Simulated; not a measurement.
# P_B in BP (F-43m): charge-transition levels and formation energies

Aim: at which Fermi levels does P_B in BP (F-43m) change its charge? The model is a cell of 54 host atoms with 1 B taken out and 1 P put in.

Main program and level: unnamed code; place-levels on r2SCAN runs: charge-transition levels and formation energies with image-charge correction and potential alignment at the atomic sites.

## (1) The structure

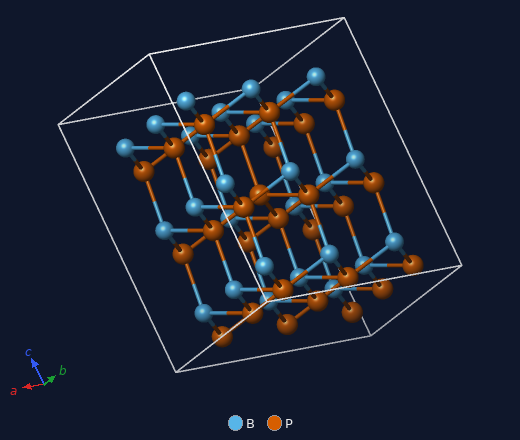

The starting structure, seen slightly off an axis (boron blue, phosphorus orange).

The cell holds 54 atoms: 26 B and 28 P. Its edges and angles: a = 9.623 Å, b = 9.623 Å, c = 9.623 Å, α = 60.0°, β = 60.0°, γ = 60.0°. It derives from BP (space group F-43m). Nearest the centre at fractional (0.667, 0.333, 0.667): P47 at 0.00 Å, P40 at 1.96 Å, P22 at 1.96 Å, P24 at 1.96 Å, P28 at 1.96 Å, B43 at 3.21 Å, B35 at 3.21 Å, B11 at 3.21 Å.

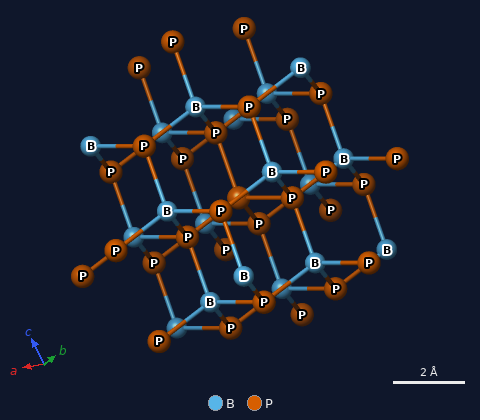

The atoms within 5 Å of the centre.

As a file:

```xyz
54
Lattice="0.0000 6.8048 6.8048 6.8048 0.0000 6.8048 6.8048 6.8048 0.0000" Properties=species:S:1:pos:R:3 pbc="T T T"
B     0.0000    0.0000    0.0000
P     3.4024    3.4024    3.4024
B     2.2683    2.2683    0.0000
P     5.6707    5.6707    3.4024
B     4.5365    4.5365    0.0000
P     7.9389    7.9389    3.4024
B     2.2683    0.0000    2.2683
P     5.6707    3.4024    5.6707
B     4.5365    2.2683    2.2683
P     7.9389    5.6707    5.6707
B     6.8048    4.5365    2.2683
P    10.2072    7.9389    5.6707
B     4.5365    0.0000    4.5365
P     7.9389    3.4024    7.9389
B     6.8048    2.2683    4.5365
P    10.2072    5.6707    7.9389
B     9.0731    4.5365    4.5365
P    12.4755    7.9389    7.9389
B     0.0000    2.2683    2.2683
P     3.4024    5.6707    5.6707
B     2.2683    4.5365    2.2683
P     5.6707    7.9389    5.6707
B     4.5365    6.8048    2.2683
P     7.9389   10.2072    5.6707
B     2.2683    2.2683    4.5365
P     5.6707    5.6707    7.9389
B     4.5365    4.5365    4.5365
P     7.9389    7.9389    7.9389
B     6.8048    6.8048    4.5365
P    10.2072   10.2072    7.9389
B     4.5365    2.2683    6.8048
P     7.9389    5.6707   10.2072
B     6.8048    4.5365    6.8048
P    10.2072    7.9389   10.2072
B     9.0731    6.8048    6.8048
P    12.4755   10.2072   10.2072
B     0.0000    4.5365    4.5365
P     3.4024    7.9389    7.9389
B     2.2683    6.8048    4.5365
P     5.6707   10.2072    7.9389
B     4.5365    9.0731    4.5365
P     7.9389   12.4755    7.9389
B     2.2683    4.5365    6.8048
P     5.6707    7.9389   10.2072
B     4.5365    6.8048    6.8048
P     7.9389   10.2072   10.2072
P     6.8048    9.0731    6.8048
P    10.2072   12.4755   10.2072
B     4.5365    4.5365    9.0731
P     7.9389    7.9389   12.4755
B     6.8048    6.8048    9.0731
P    10.2072   10.2072   12.4755
B     9.0731    9.0731    9.0731
P    12.4755   12.4755   12.4755
```

Known beforehand: the electronic dielectric constant, 9.31, and the static one, 9.42, computed on the host (DFPT, PBEsol, on the r2SCAN cell), and a cell off the functional's own equilibrium shifts the ionic part.

The cell's shortest repeat is 9.6 Å.

## (2) The runs of each charge state

Levels follow from differences of total energies between charge states, each relaxed by itself.

Random displacements of about 0.05 Å break the site symmetry at the start, so that the relaxation can reach a distorted minimum if there is one. Forces are taken on a 2×2×2 shifted mesh. The cell holds 2 electrons more than the neutral one, with a uniform background that keeps it neutral on the whole.

The sampling was tested on the host first: at the k-points planned (1x1x1 shifted 0.25 0.25 0.25) its energy lies 0.152 eV an atom from the dense-mesh value, so the final energies take a denser sampling.

One state's input; the others differ in charge, spin, start and seed, and in occupations where the table says so.

Contents of qm2.relax/input.yaml:

```yaml
crystal:
  lattice:
    - [0.0, 2.26826757, 2.26826757]
    - [2.26826757, 0.0, 2.26826757]
    - [2.26826757, 2.26826757, 0.0]
  atoms:
    - { symbol: B, position: [0.0, 0.0, 0.0] }
    - { symbol: P, position: [0.75, 0.75, 0.75] }
  supercell: [3, 3, 3]
  defects: [{ substitution: { at: 46, symbol: P } }]
total_charge: -2
basis:
  ecutwfc: 500
  xc_grid: 2
hamiltonian:
  xc: r2scan
kpoints:
  mp_grid: { grid: [2, 2, 2], shift: [0.5, 0.5, 0.5] }
scf:
  occupations: { method: fixed }
  max_iter: 60
output:
  forces: true
  charged_corrections: { epsilon: 9.31, static_epsilon: 9.42 }
relax:
  f_tol: 0.02
  max_steps: 80
  random_displacement: { amplitude: 0.05, seed: 5100 }
checkpoint:
  write: "../qm2.relax.run"
  compress: false
  write_wavefunctions: true
  write_every: 100000
```

On the command line:

```console
$ dft run input.yaml --threads 4 --pin off --max-ram 7536MiB --backend cpu --events-out ev --progress --plain --runs-dir out
```

The run of this state that the levels use, under r2SCAN:

Contents of qm2.point/input.yaml:

```yaml
crystal:
  checkpoint: "../qm2.relax.run"
  host: checkpoint
total_charge: -2
basis:
  ecutwfc: 500
  xc_grid: 2
hamiltonian:
  xc: r2scan
kpoints:
  mp_grid: { grid: [2, 2, 2], shift: [0.5, 0.5, 0.5] }
scf:
  occupations: { method: fixed }
  max_iter: 60
output:
  forces: true
  eigenvalues: true
  charged_corrections:
    epsilon: 9.31
    static_epsilon: 9.42
    defect_position: [0.666667, 0.333333, 0.666667]
  eigenstates: { localisation: true }
  populations: true
checkpoint:
  read: "../qm2.relax.run"
  write: "../qm2.point.run"
  compress: false
  write_wavefunctions: false
  write_every: 100000
```

Relaxations under r2SCAN at a 2×2×2 shifted mesh; times on 4 threads of Arm Neoverse V1, shared host:

```tsv
charge	moment (μB)	occupations	outcome	steps	largest displacement against the far atoms (Å)	time
−2	0	fixed	converged	9	0.31	4.2 min
−1	1	fixed	converged	10	0.21	13 min
0	0	fixed	converged	6	0.23	2.9 min
+1	1	fixed	converged	6	0.21	7.3 min
+2	0	fixed	converged	5	0.19	2.3 min
−2	2	fixed	converged	8	0.21	9.9 min
0	2	fixed	converged	10	0.23	13 min
```

Single points under r2SCAN at a 2×2×2 shifted mesh; times on 4 threads of Arm Neoverse V1, shared host:

```tsv
charge	moment (μB)	occupations	outcome	time
−2	0	fixed	converged	27 s
−1	1	fixed	converged	68 s
0	0	fixed	converged	32 s
+1	1	fixed	converged	60 s
+2	0	fixed	converged	31 s
−2	2	fixed	converged	63 s
0	2	fixed	converged	69 s
```

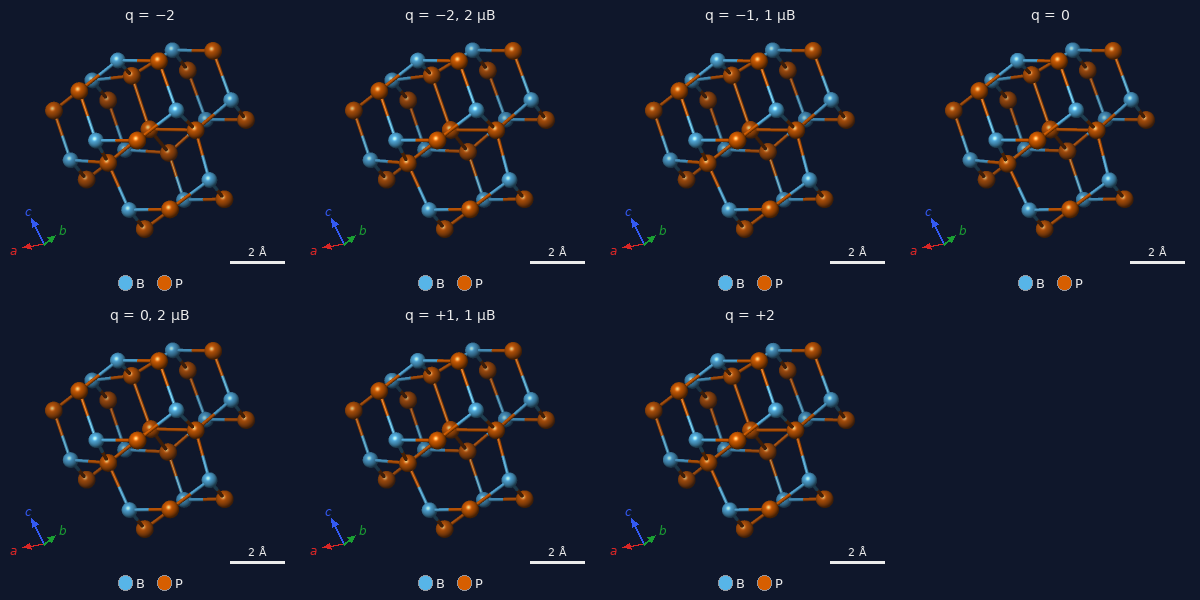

The structures near the centre after relaxation with r2SCAN, by charge.

Distances (Å) from P47 to the nearest atoms after relaxation with r2SCAN:

```tsv
charge	moment (μB)	1.	2.	3.	4.	5.	6.
−2	0	P 2.12	P 2.12	P 2.16	P 2.35	B 3.16	B 3.16
−2	2	P 2.16	P 2.17	P 2.17	P 2.20	B 3.21	B 3.21
−1	1	P 2.14	P 2.14	P 2.17	P 2.26	B 3.16	B 3.16
0	0	P 2.17	P 2.17	P 2.17	P 2.17	B 3.18	B 3.18
0	2	P 2.13	P 2.13	P 2.16	P 2.25	B 3.18	B 3.18
+1	1	P 2.16	P 2.16	P 2.16	P 2.16	B 3.21	B 3.21
+2	0	P 2.15	P 2.15	P 2.15	P 2.15	B 3.23	B 3.23
```

## (3) place-levels, r2SCAN

A charged cell interacts with its images and the background, and its potential has another zero than the host's. place-levels removes the first by a point-charge model, screened by the static dielectric constant since the ions have relaxed around the charge, and the second by comparing potentials at atoms far from the defect.

The host is a run of the defect-free crystal in the same cutoffs, grids and k-points, so that basis and sampling errors cancel in part in the differences. The host is run in a cell of 2 atoms on a matching mesh. Its band edges are searched through the zone by a band path, so the gap is smaller than, or equal to, that on the mesh. Chemical potentials are energies per atom of B (alpha-rhombohedral (B12)) and P (black phosphorus), run with the same functional and cutoff.

Contents of levels.point.yaml:

```yaml
host:
  run: host.point.run
states: [qm2.point.run, qm1_M1.point.run, q0.point.run, qp1_M1.point.run, qp2.point.run, qm2_M2.point.run, q0_M2.point.run]
geometry_from:
  qm2.point.run: qm2.relax.run
  qm1_M1.point.run: qm1_M1.relax.run
  q0.point.run: q0.relax.run
  qp1_M1.point.run: qp1_M1.relax.run
  qp2.point.run: qp2.relax.run
  qm2_M2.point.run: qm2_M2.relax.run
  q0_M2.point.run: q0_M2.relax.run
  host.point.run: host.relax.run
chemical_potentials:
  B:
    energy: -156.553983
    dataset: "<sha256 of the dataset>"
  P:
    energy: -759.163824
    dataset: <sha256 of the dataset>
epsilon: 9.31
static_epsilon: 9.42
vertical:
  - { from: qm2.point.run, to: qm2.point_neutral.run }
  - { from: qm1_M1.point.run, to: qm1_M1.point_neutral.run }
  - { from: qp1_M1.point.run, to: qp1_M1.point_neutral.run }
  - { from: qp2.point.run, to: qp2.point_neutral.run }
  - { from: qm2_M2.point.run, to: qm2_M2.point_neutral.run }
```

On the command line:

```console
$ dft place-levels levels.point.yaml -- --threads 4 --pin off --max-ram 7536MiB
```

Numbers of over 12 decimals in the logs are rounded to 6 here.

Output:

```text
[... repeated set-up lines and file paths are left out, and long positions are rounded to six places ...]
(+2/+1) 0.612 eV above the valence edge, 0.796 eV under the conduction edge
(+1/0) 1.102 eV above the valence edge, 0.307 eV under the conduction edge
(0/-1) 1.496 eV above the valence edge (+2.046 eV without the band-filling correction), in the conduction band; not on the lower envelope
(-1/-2) 1.458 eV above the valence edge (+2.512 eV without the band-filling correction), in the conduction band; not on the lower envelope
(0/-2) 1.477 eV above the valence edge (+2.279 eV without the band-filling correction), in the conduction band: charges between them are lowest nowhere
formation energy of charge +2: +2.213 eV with the Fermi level at the valence edge
formation energy of charge +1: +2.825 eV with the Fermi level at the valence edge
formation energy of charge 0: +3.926 eV with the Fermi level at the valence edge
formation energy of charge -1: +5.422 eV with the Fermi level at the valence edge
formation energy of charge -2: +6.880 eV with the Fermi level at the valence edge
vertical -2 to 0: no energy, since no alignment is typed
  the change from vertical[0].from (qm2.point.run) to vertical[0].to (qm2.point_neutral.run): by its potential at epsilon 9.31 it stands at 0.619 0.277 0.619, with an rms radius of about 2.9 Å (1.7 1.6 1.7 Å across the planes of the cell's vectors); [...]
vertical -1 to 0: no energy, since no alignment is typed
  the change from vertical[1].from (qm1_M1.point.run) to vertical[1].to (qm1_M1.point_neutral.run): by its potential at epsilon 9.31 it stands at 0.622 0.289 0.611, with an rms radius of about 2.7 Å (1.6 1.6 1.5 Å across the planes of the cell's vectors); [...]
vertical +1 to 0: no energy, since no alignment is typed
  the change from vertical[2].from (qp1_M1.point.run) to vertical[2].to (qp1_M1.point_neutral.run): by its potential at epsilon 9.31 it stands at 0.622 0.290 0.622, with an rms radius of about 3.9 Å (2.2 2.2 2.2 Å across the planes of the cell's vectors); [...]
vertical +2 to 0: no energy, since no alignment is typed
  the change from vertical[3].from (qp2.point.run) to vertical[3].to (qp2.point_neutral.run): by its potential at epsilon 9.31 it stands at 0.623 0.289 0.623, with an rms radius of about 3.7 Å (2.1 2.1 2.1 Å across the planes of the cell's vectors); [...]
vertical -2 to 0: no energy, since no alignment is typed
  the change from vertical[4].from (qm2_M2.point.run) to vertical[4].to (qm2_M2.point_neutral.run): by its potential at epsilon 9.31 it stands at 0.614 0.281 0.614, with an rms radius of about 3.2 Å (1.9 1.9 1.9 Å across the planes of the cell's vectors); [...]
  edges by r2scan, gap 1.408 eV; the host is sampled to repeats of 19.25 Å
  the defect's cells are sampled to repeats of 19.25 Å, like sampling
  charge +2: -25369.4576 eV with its correction of +1.289 eV, at epsilon 9.42, aligned at sites: +0.1295 eV, mean over 19 atomic sites at or beyond 4.81 Å from the defect at [0.6667, 0.3333, 0.6667], with +0.000000 for the charge's moments and without [...]
  charge +1: -25359.5960 eV with its correction of +0.436 eV, at epsilon 9.42, aligned at sites: +0.1785 eV, mean over 19 atomic sites at or beyond 4.81 Å from the defect at [0.6667, 0.3333, 0.6667], with +0.000000 for the charge's moments and without [...]
  charge 0: +0.000 eV for its dipole among its images, +0.000 omitted
  charge -1: -25337.9491 eV with its correction of -0.030 eV, at epsilon 9.42, aligned at sites: +0.2877 eV, mean over 19 atomic sites at or beyond 4.81 Å from the defect at [0.6667, 0.3333, 0.6667], with +0.000000 for the charge's moments and without [...]
  charge -2: -25326.1877 eV with its correction of +0.343 eV, at epsilon 9.42, aligned at sites: +0.3435 eV, mean over 19 atomic sites at or beyond 4.81 Å from the defect at [0.6667, 0.3333, 0.6667], with +0.000000 for the charge's moments and without [...]
  charge 0: states[6] (q0_M2.point.run) stands 0.464 eV higher, with a moment of 2.00 μB against 0.00
  charge -2: states[5] (qm2_M2.point.run) stands 0.097 eV higher, with a moment of 2.00 μB against 0.00
  of states[4] (qp2.point.run): it parts from the run at its places by a charge that spreads by about 2.1 Å along one vector (1.4 Å or more is wide), by its potential at epsilon 9.31, taken for that of held ions (one typed too small widens it), where the cell [...]
  of states[3] (qp1_M1.point.run): it parts from the run at its places by a charge that spreads by about 2.2 Å along one vector (1.4 Å or more is wide), by its potential at epsilon 9.31, taken for that of held ions (one typed too small widens it), where the [...]
  of states[2] (q0.point.run): its alignment with the host at atomic sites is doubtful: the mean over the far sites moves by -0.0839 eV from their farther parts to their nearer, more than 0.05 eV. [...]
  of states[1] (qm1_M1.point.run): it parts from the run at its places by a charge that spreads by about 1.6 Å along one vector (1.4 Å or more is wide), by its potential at epsilon 9.31, taken for that of held ions (one typed too small widens it), where the [...]
  of states[0] (qm2.point.run): it parts from the run at its places by a charge that spreads by about 1.7 Å along one vector (1.4 Å or more is wide), by its potential at epsilon 9.31, taken for that of held ions (one typed too small widens it), where the cell [...]
  of states[6] (q0_M2.point.run): its moments are held at its close (magnetization.spin_locking), by a field of 0.171 eV a Bohr magneton, and its energy and levels are of the state that this holds: a run that lets them go can end lower; band_overlap_at_count; [...]
  of states[5] (qm2_M2.point.run): it parts from the run at its places by a charge that spreads by about 1.9 Å along one vector (1.4 Å or more is wide), by its potential at epsilon 9.31, taken for that of held ions (one typed too small widens it), where the [...]
  of vertical[0].from (qm2.point.run): band_overlap_at_count; of the run under geometry_from: band_overlap_at_count; [...]
  of vertical[1].from (qm1_M1.point.run): band_overlap_at_count; stability_check_not_made; of the run under geometry_from: band_overlap_at_count; [...]
  of vertical[2].from (qp1_M1.point.run): stability_check_not_made; [...]
  of vertical[3].from (qp2.point.run): it parts from the run at its places by a charge that spreads by about 2.1 Å along one vector (1.4 Å or more is wide), by its potential at epsilon 9.31, taken for that of held ions (one typed too small widens it), where [...]
  of vertical[4].from (qm2_M2.point.run): band_overlap_at_count; stability_check_not_made; of the run under geometry_from: band_overlap_at_count; [...]
```

It took 0.85 s on 4 threads of Arm Neoverse V1, shared host.

Under r2SCAN the gap is 1.41 eV, (+2/+1) 0.61, (+1/0) 1.10, (0/−1) 1.50 (outside the gap) (with band filling), (−1/−2) 1.46 (outside the gap) (with band filling) eV.

Levels between the charges placed, in eV above the valence top:

```tsv
	gap (eV)	(+2/+1)	(+1/0)	(0/−1)	(−1/−2)
r2SCAN	1.41	0.61	1.10	1.50	1.46
```

Corrections by state:

```tsv
charge	moment (μB)	image terms and alignment (eV)	band filling (eV)	ε used	over the lowest of its charge, as the program ranks them, band filling apart (eV)
+2	0.0	1.289	-	9.42	0.000
+1	1.0	0.436	-	9.42	0.000
0	0.0	0.000	-	-	0.000
−1	1.0	-0.030	-0.550	9.42	0.000
−2	0.0	0.343	-1.604	9.42	0.000
0	2.0	0.000	-	-	0.464
−2	2.0	0.307	-	9.42	0.097
```

The charged structures listed were also run neutral, and place-levels reads from each pair, by the potential or the spins, how wide the charge is by which they differ; that can be the carrier of either run.

```tsv
charge	rms radius (Å)	spread where it is widest against the cell (Å)	wide from (Å)	reading
+2	3.7	2.13	1.36	wide
+1	3.9	2.25	1.36	wide
−1	2.7	1.57	1.36	wide
−2	2.9	1.69	1.36	wide
```

The neutral runs of these pairs need not share the spin of the lowest neutral state, and very wide values only mean spread over the cell.

From the program's caveats on the states, each cut to its opening words:

- charge +2: it parts from the run at its places by a charge that spreads by about 2.1 Å along one vector (1.4 Å or more is wide), by its potential at epsilon 9.31, taken [...]
- charge +2: its alignment with the host at atomic sites is doubtful: the mean over the far sites moves by -0.1710 eV from their farther parts to their nearer, more than [...]
- charge +1 (1 μB): it parts from the run at its places by a charge that spreads by about 2.2 Å along one vector (1.4 Å or more is wide), by its potential at epsilon 9.31, taken [...]
- charge +1 (1 μB): its alignment with the host at atomic sites is doubtful: the mean over the far sites moves by -0.1155 eV from their farther parts to their nearer, more than [...]
- charge +1 (1 μB), −1 (1 μB), 0 (2 μB), −2 (2 μB): flagged: stability check not made
- charge 0: its alignment with the host at atomic sites is doubtful: the mean over the far sites moves by -0.0839 eV from their farther parts to their nearer, more than [...]
- charge −1 (1 μB): it parts from the run at its places by a charge that spreads by about 1.6 Å along one vector (1.4 Å or more is wide), by its potential at epsilon 9.31, taken [...]
- charge −1 (1 μB): a band-filling correction moves a carrier to the host's band edge, which changes its energy by -0.550 eV
- charge −1 (1 μB), −2, 0 (2 μB), −2 (2 μB): filled levels lie above empty ones at the fixed electron count
- charge −2: it parts from the run at its places by a charge that spreads by about 1.7 Å along one vector (1.4 Å or more is wide), by its potential at epsilon 9.31, taken [...]
- charge −2: a band-filling correction moves a carrier to the host's band edge, which changes its energy by -1.604 eV
- charge 0 (2 μB): its moments are held at its close (magnetization.spin_locking), by a field of 0.171 eV a Bohr magneton, and its energy and levels are of the state that this [...]
- charge −2 (2 μB): it parts from the run at its places by a charge that spreads by about 1.9 Å along one vector (1.4 Å or more is wide), by its potential at epsilon 9.31, taken [...]

Chemical potentials of the elements' reference phases, run alike. Formation energies (elemental references), with the Fermi level at the valence top and at the conduction bottom (gap 1.41 eV):

```tsv
charge	at valence top (eV)	at conduction bottom (eV)	correction included (eV)
+2	2.21	5.03	1.29
+1	2.82	4.23	0.44
0	3.93	3.93	0.00
−1	5.42	4.01	-0.58
−2	6.88	4.06	-1.26
```

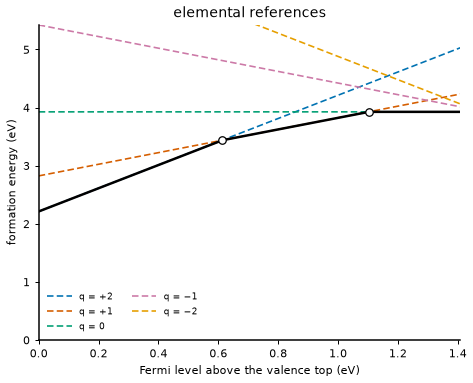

Formation energy against Fermi level; the thick line follows the lowest charge state and circles mark the transition levels.

(Continued in part 2 of 2.)

[Logs are printed without paths, hosts, clocks, repeated set-up lines and the standing remarks that a program may print on its own settings, such as how far it seeks lower states.]

[Hosts, paths, dates, database ids (printed as entryN), source tags and the programs' standing remarks are cut or masked in the printed files.]

[Where a table of states has a column of steps, it counts the stored structures, which are thinned; the runs took as many ionic steps or more.]

[A defect's name tells the site on which it was built; relaxed atoms can leave that site.]

[For some hosts the program warned that the k-mesh of the response run may be too coarse for force constants and the static dielectric constant; such warnings are not shown here.]
